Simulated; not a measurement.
ZrNbCN. A set of calculations on one system.

Space group R3m; the calculation finds a residual pressure of about −11 GPa at this fixed cell. The cell comes from a database of computed structures, not from a measurement.

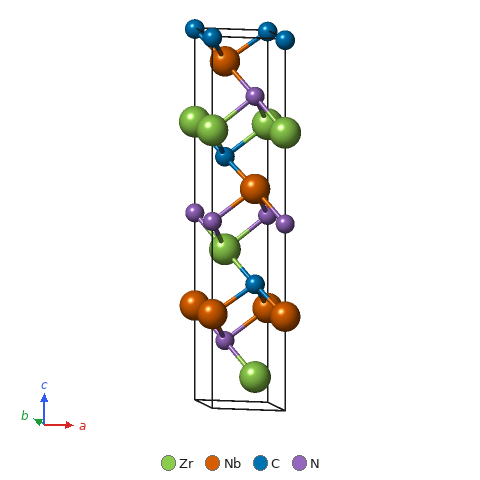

The conventional cell.

The calculation's input:

```
crystal:
  lattice:
    - [-1.6140109774, 2.7955490169, 0.0]
    - [-3.2280219548, 0.0, 0.0]
    - [-1.6140109774, 0.9318496723, 5.3024088658]
  atoms:
    - { symbol: Zr, position: [0.747649, 0.747649, 0.757053] }
    - { symbol: Nb, position: [0.253222, 0.253222, 0.240334] }
    - { symbol: C, position: [0.996724, 0.996724, 0.009828] }
    - { symbol: "N", position: [0.502405, 0.502405, 0.492785] }
basis:
  ecutwfc: 420
  fft_grid_basis: typed
kpoints:
  mp_grid: { grid: [12, 12, 10] }
hamiltonian:
  xc: pbesol
  pseudopotentials: { kind: paw }
scf:
  occupations: { method: gaussian, width: 0.05 }
output:
  forces: true
  stress: true
  eigenvalues: true
  bader: true
  write_density: true
  volumetric_format: npy
  elf: true
```

Launched as:

```sh
dft run input.yaml --threads 1 --pin off --max-ram 2560MiB --backend cpu --events-out ev --progress --plain --runs-dir out
```

The picture shows the conventional cell (a = 3.23 Å, b = 3.23 Å, c = 15.91 Å, α = 90.00°, β = 90.00°, γ = 120.00°).

Level of theory: DFT PBEsol, scalar-relativistic, plane waves, PAW.

Core electrons are frozen (PAW), so the maps are meaningful between the atoms, not at the nuclei.

### 1. Bonding charge

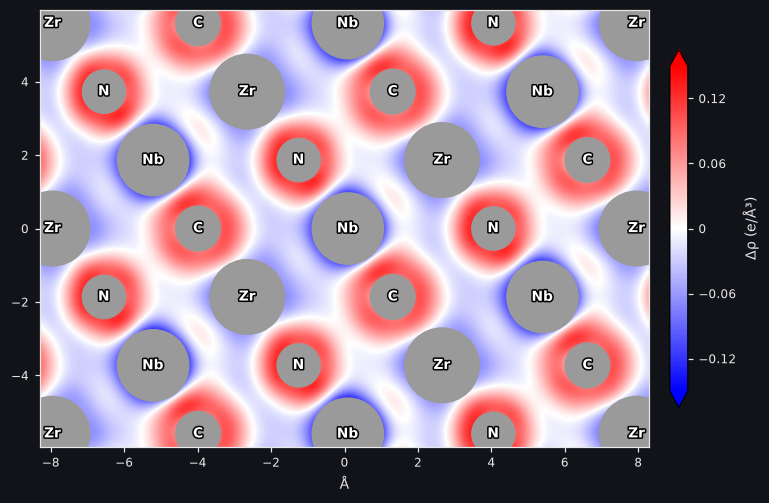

Bonding charge density, ρ(crystal) − Σ ρ(neutral atoms): a map on the (110) plane of the conventional cell, with grey discs over the atomic cores. Cores are masked to 1.0 Å (Zr), 1.0 Å (Nb), 0.6 Å (C) and 0.6 Å (N).

Where does charge go when the atoms form this crystal?

C–Nb (2.23 Å): Δρ is +0.03 e/Å³ at the midpoint (close to a masked core, so read it with care).
N–Nb (2.29 Å): Δρ is about zero at the midpoint (close to a masked core, so read it with care).
C–Zr (2.30 Å): Δρ is +0.03 e/Å³ at the midpoint (close to a masked core, so read it with care).
N–Zr (2.33 Å): Δρ is +0.02 e/Å³ at the midpoint (close to a masked core, so read it with care).
Over the whole cell, outside the masked cores, the largest gain lies at the edge of the masked core of N, and the largest loss lies at the edge of the masked core of Nb.
In all about 0.28 e an atom is rearranged against the free atoms.
Bader charges: Zr +1.88, Nb +1.74, C −1.89 and N −1.72 e.

### 2. States by energy

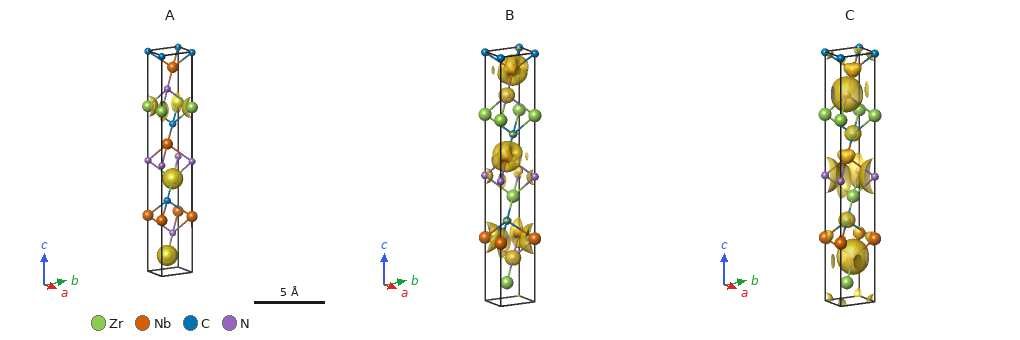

ZrNbCN: densities of the states in three energy windows, as isosurfaces (each at a level of its own) in the conventional cell.

Match the panels to the energy ranges (zero at the Fermi level): −27.6 to −26.7 eV, −7.3 to −4.9 eV and −0.25 to +0.25 eV.

Panel A: −27.6 to −26.7 eV, a separate group of bands (semicore or deep states), mainly Zr 4p (95 %).
Panel B: −0.25 to +0.25 eV, the states at the Fermi level, mainly Nb 4d (55 %), Zr 4d (20 %) and N 2p (10 %).
Panel C: −7.3 to −4.9 eV, the lower third of the occupied valence band, mainly N 2p (45 %), Nb 4d (20 %) and Zr 4d (15 %).
The characters are Löwdin shares on a minimal set of atomic orbitals.

### 3. Change of volume

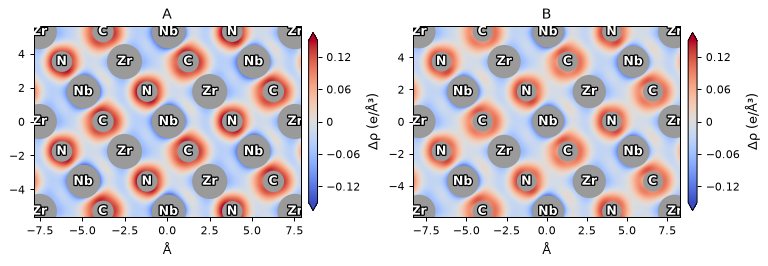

ZrNbCN: deformation density on the (110) plane of the conventional cell at two volumes, with the same fractional coordinates and one colour scale. Grey discs cover the cores.

How do the two volumes compare, and how does the bonding charge respond?

B is the larger cell: A has 85 % of the volume of B.
The pressure is −11 GPa in B and 45 GPa in A.
Bader charges in B: Zr +1.88, Nb +1.74, C −1.89 and N −1.72 e; in A: Zr +1.81, Nb +1.74, C −1.85 and N −1.70 e.
The rearranged charge is 0.28 e an atom in B and 0.28 e in A.
The scaled cell isn't relaxed: forces reach 1.0 eV/Å.

### 4. Putting it together

The two pressures give a mean stiffness −ΔP/Δln V of about 344 GPa over this range, with the atoms held at their fractional positions.

Cost: 3 timed runs behind this (inputs of 4 atoms) needed 65 s to 2 min of wall time each, on one thread of Arm Neoverse N1. The hosts were shared, and the program was a development build.
